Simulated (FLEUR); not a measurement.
# LaCrAsO: which magnetic order is lowest, part 2 of 3

Wanted: the moments of LaCrAsO and the energy of each order that was tried.

FLEUR MaX-R8.1; PBE; all-electron FLAPW, Dirac cores, scalar-relativistic bands.

So far. Step 2 (Start 1: ferro ++): After 34 cycles the largest moment stands at 2.29 μB.

### Step 3. Run 2 (antiferro +-)

Another pattern of signs weighs the neighbour shells otherwise.

inp.xml reads:

```
<?xml version="1.0" encoding="UTF-8" standalone="no"?>
<fleurInput fleurInputVersion="0.39">
   <comment>
      LaCrAsO
   </comment>
   <calculationSetup>
      <cutoffs Kmax="3.82" Gmax="11.5" GmaxXC="11.5" numbands="0"/>
      <scfLoop itmax="90" minDistance="0.00002" maxIterBroyd="15" imix="Anderson" alpha="0.05" precondParam="0.0" spinf="2.0" sdNocoIR="T"/>
      <coreElectrons ctail="T" frcor="F" kcrel="0" coretail_lmax="0"/>
      <xcFunctional name="pbe" relativisticCorrections="F"/>
      <magnetism jspins="2"/>
      <soc l_soc="F" theta="0.0" phi="0.0" spav="F"/>
      <expertModes spex="0" secvar="F"/>
      <geometryOptimization l_f="F" forcealpha="1.0" forcemix="BFGS" epsdisp="0.00001" epsforce="0.00001"/>
      <ldaU l_linMix="F" mixParam="0.05" spinf="1.0"/>
   </calculationSetup>
   <cell>
      <bzIntegration valenceElectrons="92.0" mode="hist" fermiSmearingEnergy="0.00183747">
         <kPointListSelection listName="default-1"/>
         <xi:include xmlns:xi="http://www.w3.org/2001/XInclude" href="kpts.xml"> </xi:include>
      </bzIntegration>
      <xi:include xmlns:xi="http://www.w3.org/2001/XInclude" href="sym.xml"> </xi:include>
      <bulkLattice scale="1.0">
         <bravaisMatrix>
            <row-1>    7.6367612147335198     0.0000000000000000     0.0000000000000000</row-1>
            <row-2>    0.0000000000000000     7.6367612147335198     0.0000000000000000</row-2>
            <row-3>    0.0000000000000000     0.0000000000000000    16.9816458734929796</row-3>
         </bravaisMatrix>
      </bulkLattice>
   </cell>
   <atomSpecies>
      <species name="Lanthanum (La)" element="La" atomicNumber="57">
         <mtSphere radius="2.78" gridPoints="919" logIncrement="0.014"/>
         <atomicCutoffs lmax="10" lnonsphr="8"/>
         <electronConfig flipSpins="F">
            <coreConfig>(1s1/2) (2s1/2) (2p1/2) (2p3/2) (3s1/2) (3p1/2) (3p3/2) (4s1/2) (3d3/2) (3d5/2) (4p1/2) (4p3/2) (4d3/2) (4d5/2)</coreConfig>
            <valenceConfig>(5s1/2) (5p1/2) (5p3/2) (6s1/2) (5d3/2) (5d5/2)</valenceConfig>
            <stateOccupation state="(5d3/2)" spinUp="0.200000" spinDown="0.200000"/>
            <stateOccupation state="(5d5/2)" spinUp="0.300000" spinDown="0.300000"/>
         </electronConfig>
         <energyParameters s="6" p="6" d="5" f="4"/>
         <lo type="SCLO" l="0" n="5" eDeriv="0"/>
         <lo type="SCLO" l="1" n="5" eDeriv="0"/>
      </species>
      <species name="Chromium (2.501" element="Cr" atomicNumber="24">
         <mtSphere radius="2.3" gridPoints="761" logIncrement="0.016"/>
         <atomicCutoffs lmax="8" lnonsphr="6"/>
         <electronConfig flipSpins="F">
            <coreConfig>(1s1/2) (2s1/2) (2p1/2) (2p3/2)</coreConfig>
            <valenceConfig>(3s1/2) (3p1/2) (3p3/2) (4s1/2) (3d3/2) (3d5/2)</valenceConfig>
            <stateOccupation state="(4s1/2)" spinUp="0.5" spinDown="0.5"/>
            <stateOccupation state="(3d3/2)" spinUp="1.0" spinDown="1.0"/>
            <stateOccupation state="(3d5/2)" spinUp="2.7505" spinDown="0.2495"/>
         </electronConfig>
         <energyParameters s="4" p="4" d="3" f="4"/>
         <lo type="SCLO" l="0" n="3" eDeriv="0"/>
         <lo type="SCLO" l="1" n="3" eDeriv="0"/>
      </species>
      <species name="Chromium (-2.501" element="Cr" atomicNumber="24">
         <mtSphere radius="2.3" gridPoints="761" logIncrement="0.016"/>
         <atomicCutoffs lmax="8" lnonsphr="6"/>
         <electronConfig flipSpins="F">
            <coreConfig>(1s1/2) (2s1/2) (2p1/2) (2p3/2)</coreConfig>
            <valenceConfig>(3s1/2) (3p1/2) (3p3/2) (4s1/2) (3d3/2) (3d5/2)</valenceConfig>
            <stateOccupation state="(4s1/2)" spinUp="0.5" spinDown="0.5"/>
            <stateOccupation state="(3d3/2)" spinUp="1.0" spinDown="1.0"/>
            <stateOccupation state="(3d5/2)" spinUp="0.2495" spinDown="2.7505"/>
         </electronConfig>
         <energyParameters s="4" p="4" d="3" f="4"/>
         <lo type="SCLO" l="0" n="3" eDeriv="0"/>
         <lo type="SCLO" l="1" n="3" eDeriv="0"/>
      </species>
      <species name="Arsenic (As)" element="As" atomicNumber="33">
         <mtSphere radius="2.3" gridPoints="761" logIncrement="0.016"/>
         <atomicCutoffs lmax="8" lnonsphr="6"/>
         <electronConfig flipSpins="F">
            <coreConfig>(1s1/2) (2s1/2) (2p1/2) (2p3/2) (3s1/2) (3p1/2) (3p3/2)</coreConfig>
            <valenceConfig>(4s1/2) (3d3/2) (3d5/2) (4p1/2) (4p3/2)</valenceConfig>
            <stateOccupation state="(4p1/2)" spinUp="0.500000" spinDown="0.500000"/>
            <stateOccupation state="(4p3/2)" spinUp="1.000000" spinDown="1.000000"/>
         </electronConfig>
         <energyParameters s="4" p="4" d="3" f="4"/>
      </species>
      <species name="Oxygen (O)" element="O" atomicNumber="8">
         <mtSphere radius="1.57" gridPoints="519" logIncrement="0.02"/>
         <atomicCutoffs lmax="6" lnonsphr="4"/>
         <electronConfig flipSpins="F">
            <coreConfig>(1s1/2)</coreConfig>
            <valenceConfig>(2s1/2) (2p1/2) (2p3/2)</valenceConfig>
            <stateOccupation state="(2p1/2)" spinUp="0.666667" spinDown="0.666667"/>
            <stateOccupation state="(2p3/2)" spinUp="1.333333" spinDown="1.333333"/>
         </electronConfig>
         <energyParameters s="2" p="2" d="3" f="4"/>
      </species>
   </atomSpecies>
   <atomGroups>
      <atomGroup species="Lanthanum (La)">
         <relPos label="                   1">1.000/2.000 .0000000000 .1365000000</relPos>
         <relPos label="                   2">.0000000000 1.000/2.000 -.1365000000</relPos>
         <force calculate="T" relaxXYZ="TTT"/>
      </atomGroup>
      <atomGroup species="Chromium (2.501">
         <relPos label="                   3">.0000000000 .0000000000 1.000/2.000</relPos>
         <force calculate="T" relaxXYZ="TTT"/>
      </atomGroup>
      <atomGroup species="Chromium (-2.501">
         <relPos label="                   4">1.000/2.000 1.000/2.000 1.000/2.000</relPos>
         <force calculate="T" relaxXYZ="TTT"/>
      </atomGroup>
      <atomGroup species="Arsenic (As)">
         <relPos label="                   5">1.000/2.000 .0000000000 -.3375000000</relPos>
         <relPos label="                   6">.0000000000 1.000/2.000 .3375000000</relPos>
         <force calculate="T" relaxXYZ="TTT"/>
      </atomGroup>
      <atomGroup species="Oxygen (O)">
         <relPos label="                   7">.0000000000 .0000000000 .0000000000</relPos>
         <force calculate="T" relaxXYZ="TTT"/>
      </atomGroup>
      <atomGroup species="Oxygen (O)">
         <relPos label="                   8">1.000/2.000 1.000/2.000 .0000000000</relPos>
         <force calculate="T" relaxXYZ="TTT"/>
      </atomGroup>
   </atomGroups>
   <output dos="F" band="F" slice="F">
      <bandDOS minEnergy="-.5*Htr" maxEnergy="0.5*Htr" sigma="0.015" storeEVData="T"/>
      <plotting iplot="0" polar="F">
         <plot TwoD="T" vec1="  1.0  0.0  0.0" vec2="  0.0  1.0  0.0" vec3="  0.0  0.0  1.0" zero="  0.0  0.0  0.0" file="plot"/>
      </plotting>
      <moessbauerParams electricFieldGradient="F" isomerShift="F" coreHyperfine="F" valenceHyperfine="F"/>
   </output>
</fleurInput>
```

crystal.txt reads:

```
LaCrAsO
&input film=F cartesian=F /
4.04120000000  0.00000000000  0.00000000000
0.00000000000  4.04120000000  0.00000000000
0.00000000000  0.00000000000  8.98630000000
1.8897261246
1.0 1.0 1.0

8
57 0.50000000000  0.00000000000  0.13650000000
57 0.00000000000  0.50000000000  0.86350000000
24 0.00000000000  0.00000000000  0.50000000000 : 2.501
24 0.50000000000  0.50000000000  0.50000000000 : -2.501
33 0.50000000000  0.00000000000  0.66250000000
33 0.00000000000  0.50000000000  0.33750000000
8 0.00000000000  0.00000000000  0.00000000000
8 0.50000000000  0.50000000000  0.00000000000

&kpt div1=8 div2=8 div3=4 gamma=T /
```

Command:

```bash
OMP_NUM_THREADS=1 inpgen -f crystal.txt > inpgen.log  # inp.xml is then edited as shown
OMP_NUM_THREADS=1 mpirun -n 4 fleur_MPI > fleur.log
```

The program printed:

```text
[banner, memory and clock lines left out]
Welcome to FLEUR        (www.flapw.de)
      MaX-Release 8.1          (www.max-centre.eu)

 ========== k-point set info ==========
 Selected k-point list: default-1
 k-point list type: mesh
 0 x 0 x 0
 Number of k points: 48

 ------------Calculation Setup---------------------------
 Number of PE/node        :            4
 Number of OMP-threads    :            1
 k-points in parallel     :            4
 pe's per k-point         :            1
 No of k-point loops      :           12
 Eigenvalue solver        :       lapack
 Number of basis functions:         1012
 Approximate size of matrices (H+S) per k-point:         0.031 GB
 Iteration:     1   Distance:      27.90412308 me/bohr^3
 Iteration:     2   Distance:      15.52121710 me/bohr^3
 Iteration:     3   Distance:      10.80381238 me/bohr^3
 Iteration:     4   Distance:       5.94819032 me/bohr^3
 Iteration:     5   Distance:       5.14808248 me/bohr^3
 Iteration:     6   Distance:       4.73430891 me/bohr^3
 Iteration:     7   Distance:       2.17131171 me/bohr^3
 Iteration:     8   Distance:       1.90855394 me/bohr^3
 Iteration:     9   Distance:       0.94821224 me/bohr^3
 Iteration:    10   Distance:       0.91536116 me/bohr^3
[... 14 iterations left out ...]
 Iteration:    25   Distance:       0.00419479 me/bohr^3
 Iteration:    26   Distance:       0.00163962 me/bohr^3
 Iteration:    27   Distance:       0.00022713 me/bohr^3
 Iteration:    28   Distance:       0.00011166 me/bohr^3
 Iteration:    29   Distance:       0.00010819 me/bohr^3
 Iteration:    30   Distance:       0.00010784 me/bohr^3
 Iteration:    31   Distance:       0.00010250 me/bohr^3
 Iteration:    32   Distance:       0.00004612 me/bohr^3
 Iteration:    33   Distance:       0.00002615 me/bohr^3
 Iteration:    34   Distance:       0.00001784 me/bohr^3

 ********************************************************************
 Run finished successfully
 Stop message:
   all done
 ********************************************************************

--- out.xml (last complete iteration) ---
<iteration numberForCurrentRun="   34" overallNumber="   34">
         [... left out ...]
         <bandgap value="0.0125791132" units="eV"/>
         <sumValenceSingleParticleEnergies value="-42.2292846967" units="Htr"/>
         <FermiEnergy value="0.3487059701" units="Htr"/>
         <valenceDensity>
            <mtCharges spin="1">
               <mtCharge atomType="1" total="4.3428199" s="1.0221742" p="2.8418669" d="0.3303003" f="0.1297727"/>
               <mtCharge atomType="2" total="7.5503043" s="1.1372461" p="3.1288923" d="3.2751454" f="0.0074721"/>
               <mtCharge atomType="3" total="4.9704088" s="1.1058408" p="3.0993246" d="0.7546168" f="0.0086526"/>
               <mtCharge atomType="4" total="6.6754414" s="0.6748270" p="0.9895431" d="5.0025137" f="0.0068339"/>
               <mtCharge atomType="5" total="2.5405631" s="0.7838992" p="1.7523711" d="0.0036803" f="0.0005294"/>
               <mtCharge atomType="6" total="2.5463979" s="0.7841619" p="1.7578088" d="0.0038058" f="0.0005384"/>
            </mtCharges>
            <mtCharges spin="2">
               <mtCharge atomType="1" total="4.3428201" s="1.0221742" p="2.8418670" d="0.3303004" f="0.1297728"/>
               <mtCharge atomType="2" total="4.9704069" s="1.1058404" p="3.0993242" d="0.7546156" f="0.0086527"/>
               <mtCharge atomType="3" total="7.5503030" s="1.1372462" p="3.1288924" d="3.2751438" f="0.0074720"/>
               <mtCharge atomType="4" total="6.6754423" s="0.6748270" p="0.9895440" d="5.0025137" f="0.0068339"/>
               <mtCharge atomType="5" total="2.5463988" s="0.7841622" p="1.7578093" d="0.0038058" f="0.0005384"/>
               <mtCharge atomType="6" total="2.5405626" s="0.7838989" p="1.7523709" d="0.0036803" f="0.0005294"/>
            </mtCharges>
            <spinDependentCharge spin="1" total="46.0000007" interstitial="6.3558039" mtSpheres="39.6441968"/>
            <spinDependentCharge spin="2" total="45.9999993" interstitial="6.3558032" mtSpheres="39.6441961"/>
            <totalCharge value="92.0000000000"/>
         </valenceDensity>
         [... left out ...]
         <magneticMomentsInMTSpheres units="muBohr">
            <globalMagMoment atomType="1" vec="0.00000   0.00000   0.00000"/>
            <localMagMoment atomType="1" vec="0.00000   0.00000   0.00000"/>
            <globalMagMoment atomType="2" vec="0.00000   0.00000   2.57990"/>
            <localMagMoment atomType="2" vec="0.00000   0.00000   2.57990"/>
            <globalMagMoment atomType="3" vec="0.00000   0.00000  -2.57989"/>
            <localMagMoment atomType="3" vec="0.00000   0.00000  -2.57989"/>
            <globalMagMoment atomType="4" vec="0.00000   0.00000   0.00000"/>
            <localMagMoment atomType="4" vec="0.00000   0.00000   0.00000"/>
            <globalMagMoment atomType="5" vec="0.00000   0.00000  -0.00584"/>
            <localMagMoment atomType="5" vec="0.00000   0.00000  -0.00584"/>
            <globalMagMoment atomType="6" vec="0.00000   0.00000   0.00584"/>
            <localMagMoment atomType="6" vec="0.00000   0.00000   0.00584"/>
         </magneticMomentsInMTSpheres>
         [... left out ...]
         <totalEnergy value="   -23770.1350186618" units="Htr">
            <sumOfEigenvalues value="   -14371.5731653909">
               <coreElectrons value="-14329.3438806941"/>
               <valenceElectrons value="-42.2292846967"/>
            </sumOfEigenvalues>
            <densityCoulombPotentialIntegral value="-38560.0176883498"/>
            <densityEffectivePotentialIntegral value="-39460.4788967333"/>
            <chargeDenXCDenIntegral value="-691.0461094816"/>
            <FockExchangeEnergyValence value="0.0000000000"/>
            <FockExchangeEnergyCore value="0.0000000000"/>
         [... left out ...]
            <tkbTimesEntropy value="0.0012227056"/>
            <freeEnergy value="-23770.1362413673"/>
            <extrapolationTo0K value="-23770.1356300145"/>
         </totalEnergy>
         <densityConvergence units="me/bohr^3">
            <chargeDensity spin="1" distance="0.0000118767"/>
            <chargeDensity spin="2" distance="0.0000118233"/>
            <overallChargeDensity distance="0.0000178443"/>
            <spinDensity distance="0.0000155973"/>
         </densityConvergence>
      </iteration>
```

The job ended after 16 min (4 MPI ranks of Arm Neoverse V1, shared host; peak memory 0.72 GiB).

Spin moment in the muffin-tin sphere by atom:

```tsv
atom	spin moment in the muffin-tin sphere (μB)
La1	0.00
La2	0.00
Cr3	2.58
Cr4	-2.58
As5	0.00
As6	0.00
O7	-0.01
O8	0.01
```

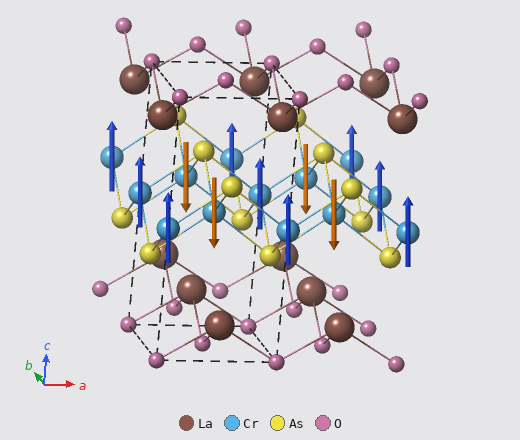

Spin moment in the muffin-tin sphere as arrows, the longest 2.58 μB. Up and down stand for the sign. Arrows give size and sign along the axis of quantisation, drawn up and down the page. The two directions have two colours. 2×2×1 cells are drawn. Some periodic images of atoms are drawn too.

Read from the output:

| Item | Value |
| --- | --- |
| free energy | -646818.3584 eV |
| program's band gap on this mesh (in a metal only a level spacing) | 0.01258 eV |
| magnetization | 0 μB |
| final state | antiferromagnetic |

It lies 137 meV a seeded atom under the first start, and its largest moment is 2.58 μB against 2.29 μB.

[end of part 2 of 3]

[Logs and program files are shortened in this print: banners, set-up blocks, solver, clock and traceback lines can be left out without a mark of their own.]

[Logs are printed without paths, hosts, clocks, repeated set-up lines and the standing remarks that a program may print on its own settings, such as how far it seeks lower states.]

[Hosts, paths, dates, database ids (printed as entryN), source tags and the programs' standing remarks are cut or masked in the printed files.]

[Where a cell is said to come from a database of computed structures, the database is the Materials Project.]
